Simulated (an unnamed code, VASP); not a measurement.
# CdSe (Cadmoselite): VASP beside the unnamed code

One calculation is typed for both programs; each brings its own data sets. How far apart do they land? Valence electrons are named where the data sets of a main pair hold unlike numbers.

Main program and level: unnamed code; plane waves, with VASP 6.6.1 beside it; band structure at PBE, band structure at r2SCAN and band structure at PBE, spin-orbit coupling.

The database entry behind the starting cell differs from later determinations by our own check (inner coordinate of an old entry), so it need not match the best structure at ambient conditions.

## 1. Set-up

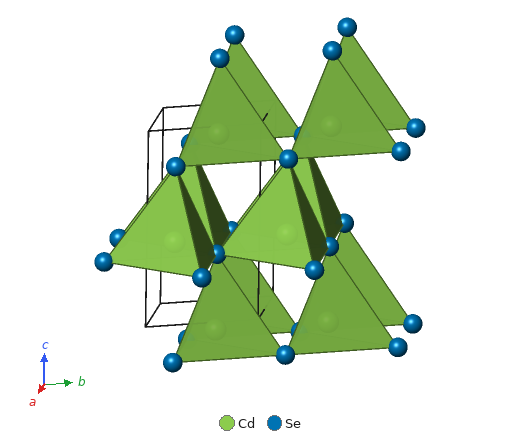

The cell as given, slightly off an axis (cadmium green, selenium blue). 2×2×1 cells are drawn. Some periodic images of atoms are drawn too.

As a file:

```
Cd Se
1.0
     4.30000    0.00000    0.00000
    -2.15000    3.72391    0.00000
     0.00000    0.00000    7.02000
Cd Se
2 2
Direct
  0.33333 0.66667 0.00000
  0.66667 0.33333 0.50000
  0.33333 0.66667 0.38500
  0.66667 0.33333 0.88500
```

## 2. VASP: band structure, PBE

The same path points are solved in both programs, so levels can be compared one by one.

Lines of VASP's logs that name or quote its potential files are left out.

Contents of INCAR:

```
SYSTEM = CdSe
PREC = Accurate
ENCUT = 400
EDIFF = 1E-06
NELM = 100
ISMEAR = 0
SIGMA = 0.02
LREAL = .FALSE.
ALGO = Normal
GGA = PE
NBANDS = 32
LORBIT = 11
LWAVE = .FALSE.
LCHARG = .FALSE.
KPAR = 4
NCORE = 2
```

Contents of POSCAR:

```
CdSe
1.0
    4.3000000000      0.0000000000      0.0000000000
   -2.1500000000      3.7239092363      0.0000000000
    0.0000000000      0.0000000000      7.0200000000
Cd Se
2 2
Direct
    0.3333333333      0.6666666667      0.0000000000
    0.6666666667      0.3333333333      0.5000000000
    0.3333333333      0.6666666667      0.3850000000
    0.6666666667      0.3333333333      0.8850000000
```

Contents of KPOINTS:

```
Automatic mesh
0
Gamma
4 4 2
0 0 0
```

Contents of KPOINTS_OPT:

```
Line mode
16
Line-mode
Reciprocal
  0.00000000   0.00000000   0.00000000 GAMMA
  0.50000000   0.00000000   0.00000000 M

  0.50000000   0.00000000   0.00000000 M
  0.33333333   0.33333333   0.00000000 K

  0.33333333   0.33333333   0.00000000 K
  0.00000000   0.00000000   0.00000000 GAMMA

  0.00000000   0.00000000   0.00000000 GAMMA
  0.00000000   0.00000000   0.50000000 A

  0.00000000   0.00000000   0.50000000 A
  0.50000000   0.00000000   0.50000000 L

  0.50000000   0.00000000   0.50000000 L
  0.33333333   0.33333333   0.50000000 H

  0.33333333   0.33333333   0.50000000 H
  0.00000000   0.00000000   0.50000000 A

  0.50000000   0.00000000   0.50000000 L
  0.50000000   0.00000000   0.00000000 M

  0.33333333   0.33333333   0.00000000 K
  0.33333333   0.33333333   0.50000000 H
```

PAW data sets: Cd and Se (PBE family, release 64).

Run with:

```console
> mpirun -np 8 vasp_std
```

Numbers of over 12 decimals in the logs are rounded to 6 here.

Log:

```text
[banner, memory and clock lines left out]
running    8 mpi-ranks, on    1 nodes
 distrk:  each k-point on    2 cores,    4 groups
 distr:  one band on    2 cores,    1 groups

 POSCAR found type information on POSCAR CdSe
 POSCAR found :  2 types and       4 ions
 LDA part: xc-table for (Slater+PW92), standard interpolation
 POSCAR, INCAR and KPOINTS ok, starting setup
 FFT: planning ... GRIDC
 FFT: planning ... GRID_SOFT
 FFT: planning ... GRID
 WAVECAR not read
 entering main loop
       N       E                     dE             d eps       ncg     rms          rms(c)
DAV:   1     0.215742698300E+03    0.21574E+03   -0.14833E+04   512   0.838E+02
DAV:   2    -0.125360757164E+01   -0.21700E+03   -0.20853E+03   592   0.247E+02
DAV:   3    -0.115584333330E+02   -0.10305E+02   -0.10257E+02   640   0.549E+01
DAV:   4    -0.116177813865E+02   -0.59348E-01   -0.59342E-01   552   0.411E+00
DAV:   5    -0.116181509316E+02   -0.36955E-03   -0.36954E-03   624   0.291E-01    0.896E+00
DAV:   6    -0.108821656714E+02    0.73599E+00   -0.90175E-01   648   0.888E+00    0.710E+00
DAV:   7    -0.108434963694E+02    0.38669E-01   -0.46887E-01   592   0.307E+00    0.253E+00
DAV:   8    -0.108425875504E+02    0.90882E-03   -0.45907E-02   584   0.183E+00    0.415E-01
DAV:   9    -0.108429383599E+02   -0.35081E-03   -0.53207E-03   576   0.706E-01    0.932E-02
DAV:  10    -0.108430610577E+02   -0.12270E-03   -0.59544E-04   584   0.235E-01    0.636E-02
DAV:  11    -0.108431763471E+02   -0.11529E-03   -0.18814E-04   552   0.636E-02    0.267E-02
DAV:  12    -0.108431799768E+02   -0.36297E-05   -0.49377E-06   632   0.170E-02    0.861E-03
DAV:  13    -0.108431819318E+02   -0.19550E-05   -0.43253E-06   504   0.122E-02    0.203E-03
DAV:  14    -0.108431820771E+02   -0.14538E-06   -0.13778E-07   448   0.187E-03
   1 F= -.10843182E+02 E0= -.10843182E+02  d E =-.983692E-26
 Start KPOINTS_OPT (optional k-point list driver)
k-point batch [1-8\144]
       N       E                     dE             ncg
DAV:   1     0.299829682726E+03   -0.94940E+03      520
DAV:   2    -0.139277552286E+04   -0.16926E+04      592
DAV:   3    -0.147584136789E+04   -0.83066E+02      584
DAV:   4    -0.147635210053E+04   -0.51073E+00      576
DAV:   5    -0.147635539943E+04   -0.32989E-02      616
DAV:   6    -0.147635544602E+04   -0.46587E-04      560
DAV:   7    -0.147635544698E+04   -0.96767E-06      536
[...]
k-point batch [137-144\144]
       N       E                     dE             ncg
DAV:   1     0.127203767914E+03   -0.81192E+04      512
DAV:   2    -0.150154476881E+04   -0.16287E+04      592
DAV:   3    -0.157281239371E+04   -0.71268E+02      608
DAV:   4    -0.157319106128E+04   -0.37867E+00      584
DAV:   5    -0.157319348846E+04   -0.24272E-02      616
DAV:   6    -0.157319351892E+04   -0.30461E-04      616
DAV:   7    -0.157319351942E+04   -0.49222E-06      560
```

From OUTCAR (step 2):

```text
ion  position               nearest neighbor table
   1  0.333  0.667  0.000-   4 2.61   4 2.61   4 2.61   3 2.70
   2  0.667  0.333  0.500-   3 2.61   3 2.61   3 2.61   4 2.70
   3  0.333  0.667  0.385-   2 2.61   2 2.61   2 2.61   1 2.70
   4  0.667  0.333  0.885-   1 2.61   1 2.61   1 2.61   2 2.70

  LATTYP: Found a hexagonal cell.
 ALAT       =     4.3000000000
 C/A-ratio  =     1.6325581395

 Subroutine GETGRP returns: Found 12 space group operations
 (whereof  6 operations were pure point group operations)

The static configuration has the point symmetry C_3v.
 The point group associated with its full space group is C_6v.

 Found      8 irreducible k-points:

   k-points           NKPTS =      8   k-points in BZ     NKDIM =      8   number of bands    NBANDS=     32

   dimension x,y,z NGX =    28 NGY =   28 NGZ =   48
   dimension x,y,z NGXF=    56 NGYF=   56 NGZF=   96

   ENCUT  =  400.0 eV  29.40 Ry    5.42 a.u.   7.01  7.01 11.45*2*pi/ulx,y,z

   NELECT =      36.0000    total number of electrons

 k-points in reciprocal lattice and weights: Automatic mesh
   0.00000000  0.00000000  0.00000000       0.031
   0.25000000 -0.00000000  0.00000000       0.188
   0.50000000 -0.00000000  0.00000000       0.094
   0.25000000  0.25000000  0.00000000       0.188
   0.00000000  0.00000000  0.50000000       0.031
   0.25000000 -0.00000000  0.50000000       0.188
   0.50000000 -0.00000000  0.50000000       0.094
   0.25000000  0.25000000  0.50000000       0.188

 average (electrostatic) potential at core
       1 -39.9797       2 -39.9797       3 -56.4090       4 -56.4090

 E-fermi :   1.0974

 k-point     1 :       0.0000    0.0000    0.0000
  band No.  band energies     occupation
    ...
     14       0.2329      2.00000
     15       0.2329      2.00000
     16       0.9415      2.00000
     17       0.9523      2.00000
     18       0.9523      2.00000
     19       1.6453      0.00000
     20       3.0575      0.00000
     21       6.8159      0.00000
     22       6.8159      0.00000
     23       7.0754      0.00000
    ...

 k-point     2 :       0.2500   -0.0000    0.0000
  band No.  band energies     occupation
    ...
     14      -1.5732      2.00000
     15      -1.2250      2.00000
     16      -0.3952      2.00000
     17       0.5062      2.00000
     18       0.5225      2.00000
     19       3.5697      0.00000
     20       4.3836      0.00000
     21       6.1560      0.00000
     22       6.8349      0.00000
     23       7.5173      0.00000
    ...

 k-point     3 :       0.5000   -0.0000    0.0000
  band No.  band energies     occupation
    ...
     14      -2.7721      2.00000
     15      -1.6176      2.00000
     16      -0.9090      2.00000
     17      -0.2902      2.00000
     18       0.1183      2.00000
     19       4.1763      0.00000
     20       4.2457      0.00000
     21       5.7477      0.00000
     22       7.1074      0.00000
     23       7.5886      0.00000
    ...

  Total        2.6859169      2.6859169      1.0050180      0.0000000      0.0000000      0.0000000
  in kB       38.2823424     38.2823424     14.3245091      0.0000000      0.0000000      0.0000000
  external PRESSURE =      30.2963980 kB  Pullay stress =       0.0000000 kB

  energy-cutoff  :      400.00
  volume of cell :      112.41
      direct lattice vectors                 reciprocal lattice vectors
     4.300000000  0.000000000  0.000000000     0.232558140  0.134267504  0.000000000
    -2.150000000  3.723909236  0.000000000     0.000000000  0.268535009  0.000000000
     0.000000000  0.000000000  7.020000000     0.000000000  0.000000000  0.142450142

 POSITION                                       TOTAL-FORCE (eV/Angst)
 -----------------------------------------------------------------------------------
     -0.00000      2.48261      0.00000        -0.000000     -0.000000      0.307308
      2.15000      1.24130      3.51000         0.000000      0.000000      0.307308
     -0.00000      2.48261      2.70270         0.000000     -0.000000     -0.307308
      2.15000      1.24130      6.21270        -0.000000      0.000000     -0.307308
 -----------------------------------------------------------------------------------
    total drift:                               -0.000000     -0.000000      0.000104

  FREE ENERGIE OF THE ION-ELECTRON SYSTEM (eV)
  ---------------------------------------------------
  free  energy   TOTEN  =       -10.8431820771 eV

  energy  without entropy=      -10.8431820771  energy(sigma->0) =      -10.84318208

 total charge
# of ion       s       p       d       tot
------------------------------------------
    1        0.441   0.316   9.553  10.311
    2        0.441   0.316   9.553  10.311
    3        1.440   2.407   0.022   3.870
    4        1.440   2.407   0.022   3.870
--------------------------------------------------
tot          3.764   5.447  19.150  28.361

[... 3 further parts left out ...]
```

Spin-orbit coupling is off here; it would split degenerate levels, and it lifts a valence top of Se p states by about 0.1 eV. At this level the cell is under a pressure of 3.0 GPa, so at these settings it is away from equilibrium.

## 3. The unnamed code: band structure, PBE

The unnamed code runs on its default PAW (the set named soft_2) files.

The same cell, functional, mesh and smearing now go to the unnamed code, which takes its cutoff from its data sets.

Contents of input.yaml:

```yaml
crystal:
  lattice:
    - [4.3, 0.0, 0.0]
    - [-2.15, 3.7239092363, 0.0]
    - [0.0, 0.0, 7.02]
  atoms:
    - { symbol: Cd, position: [0.3333333333, 0.6666666667, 0.0] }
    - { symbol: Cd, position: [0.6666666667, 0.3333333333, 0.5] }
    - { symbol: Se, position: [0.3333333333, 0.6666666667, 0.385] }
    - { symbol: Se, position: [0.6666666667, 0.3333333333, 0.885] }
hamiltonian:
  xc: pbe
  pseudopotentials: { kind: paw }
kpoints:
  mp_grid: { grid: [4, 4, 2] }
  band_path:
    path:
      - [0.0, 0.0, 0.0]
      - [0.13333, 0.0, 0.0]
      - [0.3, 0.0, 0.0]
      - [0.46667, 0.0, 0.0]
      - [0.46667, 0.06667, 0.0]
      - [0.41111, 0.17778, 0.0]
      - [0.35556, 0.28889, 0.0]
      - [0.28889, 0.28889, 0.0]
      - [0.17778, 0.17778, 0.0]
      - [0.06667, 0.06667, 0.0]
      - [0.0, 0.0, 0.03333]
      - [0.0, 0.0, 0.2]
      - [0.0, 0.0, 0.36667]
      - [0.0, 0.0, 0.5]
      - [0.16667, 0.0, 0.5]
      - [0.3, 0.0, 0.5]
      - [0.46667, 0.0, 0.5]
      - [0.46667, 0.06667, 0.5]
      - [0.41111, 0.17778, 0.5]
      - [0.35556, 0.28889, 0.5]
      - [0.28889, 0.28889, 0.5]
      - [0.17778, 0.17778, 0.5]
      - [0.06667, 0.06667, 0.5]
      - [0.5, 0.0, 0.46667]
      - [0.5, 0.0, 0.3]
      - [0.5, 0.0, 0.13333]
      - [0.33333, 0.33333, 0.0]
      - [0.33333, 0.33333, 0.16667]
      - [0.33333, 0.33333, 0.33333]
      - [0.33333, 0.33333, 0.5]
    npoints: 1
scf:
  occupations: { method: gaussian, width: 0.02 }
  n_extra_bands: 8
output:
  forces: true
  stress: true
  eigenvalues: true
  write_density: true
  write_potential: true
  elf: true
  volumetric_format: npy
```

Run with:

```console
> dft run input.yaml --threads 2 --pin off --max-ram 4608MiB --backend cpu --events-out ev --progress --plain --runs-dir out
```

Log:

```text
scf.n_extra_bands = 8 over 36 filled bands (N_el = 72.0): the run solves 44 bands
Engine: dft, x86_64-unknown-linux-gnu
Pseudopotentials: kind: paw
Pseudopotential: Cd, paw, valence charge 20, recommended cutoff 420 eV (normal), Cd.paw
Pseudopotential: Se, paw, valence charge 16, recommended cutoff 420 eV (normal), Se.paw
Functional definition: PBE
  parameter kappa = 0.804
  parameter beta = 0.066725
  exchange = pbe_x(kappa = kappa, mu = beta*pi^2/3)
  correlation = pbe_c(beta = beta)
Crystal: 4 atoms, lattice volume = 112.410 Å³
Basis set: ecut = 420 eV, 2189 PW (Γ), exchange–correlation on 60×60×96 points (8 copies of the dense FFT grid, shifted against one another)
Bands: 44, of which v1, the nominal top of the filled ones, is band 36 counted from 1 (35 counted from 0)
Symmetry: 12 space group operations
Space group: P63mc (ITA 186), of the structure as read, at distance tolerance 4.8e-5 Å
k-points: 8 of 32
Non-local potential: Cd, projectors of the file, l = 0: 3, l = 1: 2, l = 2: 2, l = 3: 1
Non-local potential: Se, projectors of the file, l = 0: 2, l = 1: 2, l = 2: 3, l = 3: 1
PAW form: soft (Blöchl's): semilocal exchange-correlation on the pseudo side does not see the compensation charge
PAW one-centre angular grid: Cd, 590 points (default); XC on 64 Gauss nodes
PAW one-centre angular grid: Se, 590 points (default); XC on 64 Gauss nodes
Initial density: superposition of atomic densities (neutral atoms: chi_scale 0, normalization atom), corrected by the library's trained network
Initial wavefunctions: pseudopotential atomic-orbital guess
Functional: x = pbe(κ = 0.804, μ = 0.219515), c = pbe(β = 0.066725)
SCF iter   1: F=—  HF=-27449.455656 eV  |F-HF|=—  |Δ(HF+E_count)|=         —  Δρ=4.80e-4  dr2=3.60e-4  ethr=1.77e-3  ⟨swp⟩=6.4  Hψ=1302  notcnv=0
preconditioner: auto → Resta (q_TF=auto, 2.533 Å⁻¹)  ε∞=4.0  [insulator: Δε(μ)=0.690 eV  Ē_g=12.141 eV  σ=0.020 eV  W_gap=1.00  n_scr=34 (ndim 8)  ℏωp=21.0 eV  f_vac=0.201  D(μ)=0.00/eV (n_scr^D=0)  ε∞_Penn≈4.0]
SCF iter   2: F=—  HF=-27449.457128 eV  |F-HF|=—  |Δ(HF+E_count)|=   1.47e-3  Δρ=3.04e-4  dr2=1.42e-4  ethr=5.01e-7  ⟨swp⟩=2.6  Hψ=730  notcnv=0  defer=18
SCF iter   3: F=—  HF=-27449.457200 eV  |F-HF|=—  |Δ(HF+E_count)|=   7.26e-5  Δρ=1.12e-4  dr2=1.21e-5  ethr=1.97e-7  ⟨swp⟩=2.0  Hψ=473  notcnv=0  defer=18
SCF iter   4: F=—  HF=-27449.457240 eV  |F-HF|=—  |Δ(HF+E_count)|=   3.92e-5  Δρ=5.04e-5  dr2=3.15e-6  ethr=1.68e-8  ⟨swp⟩=2.0  Hψ=553  notcnv=0  defer=18
SCF iter   5: F=—  HF=-27449.457245 eV  |F-HF|=—  |Δ(HF+E_count)|=   5.46e-6  Δρ=2.76e-5  dr2=9.47e-7  ethr=4.38e-9  ⟨swp⟩=2.0  Hψ=493  notcnv=0  defer=18
SCF iter   6: F=-27449.457246 eV  HF=-27449.457246 eV  |F-HF|=2.66e-8  |Δ(HF+E_count)|=   1.25e-6  Δρ=6.41e-6  dr2=4.01e-8  ethr=1.39e-10  ⟨swp⟩=9.8  Hψ=2349  notcnv=0
SCF 1 converged in 6 iterations: F = -27449.457246 eV  dr2 = 4.01e-8
  greatest PAW one-centre occupation: 1.000 electrons in one spin orbital (limit 2), on the Cd atom at site 1 (counted from 0), in its partial waves of l = 0
NSCF: frozen V_eff on 30 k-points
SCF converged after 6 iterations
Free energy (F): -27449.457246 eV
Harris-Foulkes:  -27449.457246 eV  (|F-HF|=2.66e-8)
Internal energy: -27449.457246 eV  (E = F + TS)
E sigma→0 (E₀):  -27449.457246 eV
Fermi energy:    7.839301 eV
--- Per-component energies (eV) ---
  E_band       = -1778.476877
  E_kinetic    = 1248.451710
  E_local      = -12777.283020  (includes V_loc(G=0)·N_el)
  E_nonlocal   = -1124.711946
  E_hartree    = 6078.800332
  E_xc         = -562.502466
  E_vxc        = -640.424087  (∫ρ·V_xc dr)
  E_paw        = -11989.207938  (= ΣΔE_a)
  E_vpaw       = -642.105294  (= ΣTr[D̂ρ^β])
  E_aug_tail   = -0.001150  (compensation charges beyond the density's cutoff)
  E_ewald      = -8323.002769
  E_smearing   = -0.000000  (= −TS)
  E_closure    = 0.000000  (closes the sum)
  Σ components = -27449.457246   (vs F -27449.457246, Δ=0.00e0)
--- Forces (eV/Å), atoms counted from 1 ---
  atom   1  Cd     0.00000000    -0.00000000     0.29695940
  atom   2  Cd     0.00000000     0.00000000     0.29695940
  atom   3  Se     0.00000000    -0.00000000    -0.29694653
  atom   4  Se     0.00000000     0.00000000    -0.29694653
  max |Σ_I F_I| component: 2.57e-5 eV/Å
--- Stress (GPa, compression-positive) ---
        3.850597      -0.000000       0.000000
       -0.000000       3.850597       0.000000
        0.000000       0.000000       1.543078
  P = ⅓ Tr σ = 3.0814 GPa (30.814 kbar)
--- Band table (eV; the first three rows and the last of 8) ---
  k-point 0: bands = [... 32 lower, 6.7745, 7.4796, 7.4914, 7.4914, 8.1868, 9.6040, 13.3697, 13.3697, ... 4 higher]
  k-point 1: bands = [... 32 lower, 7.1181, 7.1181, 7.1181, 7.1181, 9.8232, 9.8232, 13.3064, 13.3064, ... 4 higher]
  k-point 2: bands = [... 32 lower, 5.3217, 6.1484, 7.0462, 7.0627, 10.1071, 10.9306, 12.6915, 13.3798, ... 4 higher]
  k-point 7: bands = [... 32 lower, 5.4032, 5.4032, 6.3494, 6.3494, 11.2509, 11.2509, 13.0160, 13.0160, ... 4 higher]
```

Elapsed: 2.3 s, on 2 threads of Intel Xeon 6975P-C (Granite Rapids), shared host; peak memory 0.47 GiB.

## 4. Comparison

Known differences besides the potentials themselves: the data sets hold 72 valence electrons in the unnamed code (on its default PAW (the set named soft_2) files) and 36 in VASP; the cutoff is 420 eV in the unnamed code and 400 eV in VASP; VASP leaves aspherical gradient terms in its spheres out (LASPH is not set), the unnamed code keeps them. Total energies have different zeros and are not compared.

The two programs side by side:

```
                     quantity  unnamed  VASP  difference
               pressure (GPa)    3.08   3.03       +0.05
gap over the path points (eV)   0.695  0.693      +0.002
```

Forces (eV/Å; atoms numbered as in POSCAR):

```
atom       unnamed x, y, z          VASP x, y, z
 Cd1   0.000, 0.000, 0.297   0.000, 0.000, 0.307
 Cd2   0.000, 0.000, 0.297   0.000, 0.000, 0.307
 Se3  0.000, 0.000, -0.297  0.000, 0.000, -0.307
 Se4  0.000, 0.000, -0.297  0.000, 0.000, -0.307
```

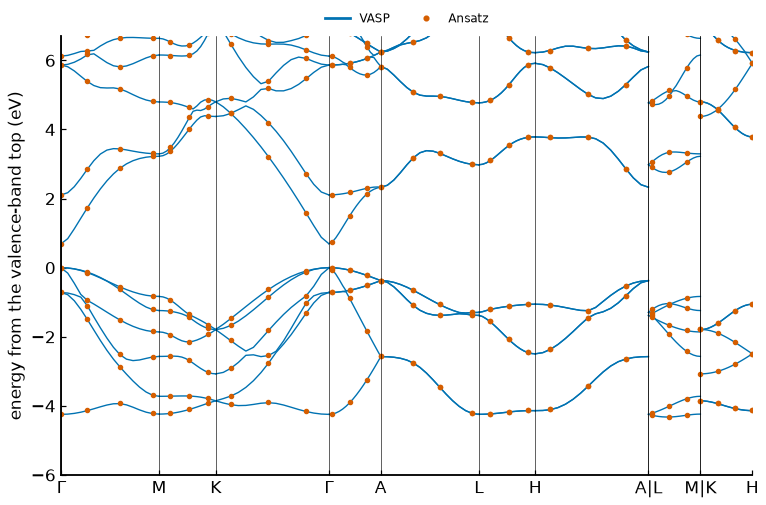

Bands from VASP (lines) and levels from the unnamed code (dots). Dots without a line are higher empty bands that the VASP plot leaves out.

Levels at points of the path, from each program's valence-band top (eV; 4 filled, then empty):

```
k (reciprocal lattice)                                 unnamed                                    VASP
     0.000 0.000 0.000    -0.72 -0.01 0.00 0.00 0.69 2.11 5.88    -0.72 -0.01 0.00 0.00 0.69 2.10 5.86
     0.133 0.000 0.000  -1.10 -0.94 -0.14 -0.13 1.73 2.85 5.40  -1.10 -0.95 -0.14 -0.13 1.73 2.85 5.39
     0.300 0.000 0.000  -2.51 -1.51 -0.63 -0.56 2.88 3.45 5.17  -2.52 -1.51 -0.63 -0.56 2.88 3.44 5.17
     0.467 0.000 0.000  -2.58 -1.85 -1.21 -0.82 3.22 3.31 4.82  -2.59 -1.85 -1.22 -0.83 3.22 3.30 4.81
     0.467 0.067 0.000  -2.56 -1.95 -1.26 -0.94 3.37 3.49 4.79  -2.56 -1.95 -1.26 -0.94 3.37 3.48 4.78
     0.411 0.178 0.000  -2.68 -2.14 -1.44 -1.35 4.01 4.35 4.64  -2.69 -2.15 -1.44 -1.36 4.01 4.34 4.63
     0.356 0.289 0.000  -3.02 -1.93 -1.75 -1.65 4.40 4.66 4.86  -3.03 -1.94 -1.76 -1.65 4.39 4.66 4.87
     0.289 0.289 0.000  -2.91 -2.11 -1.67 -1.47 4.46 4.47 4.90  -2.92 -2.11 -1.67 -1.47 4.46 4.47 4.90
     0.178 0.178 0.000  -2.54 -1.81 -0.85 -0.63 3.21 4.19 5.19  -2.54 -1.82 -0.85 -0.63 3.21 4.19 5.19
     0.067 0.067 0.000  -1.02 -0.81 -0.12 -0.10 1.57 2.72 5.48  -1.03 -0.81 -0.12 -0.10 1.57 2.71 5.47
```

The forces differ by 6.0 meV/Å r.m.s., which is 3.4 % of the r.m.s. force of 0.177 eV/Å (both taken over all components). Among the levels compared at these points, filled levels agree within 10 meV and empty ones within 15 meV. The unnamed code's pressure holds a Pulay correction of 0.03 GPa; VASP's holds none.

## 5. The unnamed code: band structure, r2SCAN

The same path points are solved in both programs, so levels can be compared one by one.

Edit input.yaml of step 3 so:

```diff
@@ -11,3 +11,3 @@
 hamiltonian:
-  xc: pbe
+  xc: r2scan
   pseudopotentials: { kind: paw }
@@ -55,5 +55 @@
   eigenvalues: true
-  write_density: true
-  write_potential: true
-  elf: true
-  volumetric_format: npy
```

Log:

```text
[...]
Crystal: 4 atoms, lattice volume = 112.410 Å³
Basis set: ecut = 500 eV, 2863 PW (Γ), exchange–correlation on 128×128×216 points (64 copies of the dense FFT grid, shifted against one another)
Bands: 44, of which v1, the nominal top of the filled ones, is band 36 counted from 1 (35 counted from 0)
Symmetry: 12 space group operations
[...]
k-points: 8 of 32
[...]
k-point 0: bands = [... 32 lower, 6.4694, 7.1788, 7.1917, 7.1917, 8.3831, 9.7844, 13.5974, 13.5974, ... 4 higher]
  k-point 1: bands = [... 32 lower, 6.8169, 6.8169, 6.8169, 6.8169, 9.9961, 9.9961, 13.4702, 13.4702, ... 4 higher]
  k-point 2: bands = [... 32 lower, 5.0657, 5.8328, 6.7417, 6.7603, 10.2610, 11.0747, 12.7998, 13.5462, ... 4 higher]
  k-point 7: bands = [... 32 lower, 5.0741, 5.0741, 6.0352, 6.0352, 11.4124, 11.4124, 13.1560, 13.1560, ... 4 higher]
[key lines of the parts left out:]
SCF converged after 7 iterations
Free energy (F): -27495.595381 eV
Fermi energy:    7.787538 eV
P = ⅓ Tr σ = 1.6352 GPa (16.352 kbar)
```

Elapsed: 4.7 s, on 2 threads; peak memory 0.62 GiB; 8.9 s of CPU time.

(Continued in part 2 of 2.)

[Lines on the potential files, build, host, timing and source positions are cut from VASP's logs without a mark.]

[Logs are printed without paths, hosts, clocks, repeated set-up lines and the standing remarks that a program may print on its own settings, such as how far it seeks lower states.]

[Hosts, paths, dates, database ids (printed as entryN), source tags and the programs' standing remarks are cut or masked in the printed files.]
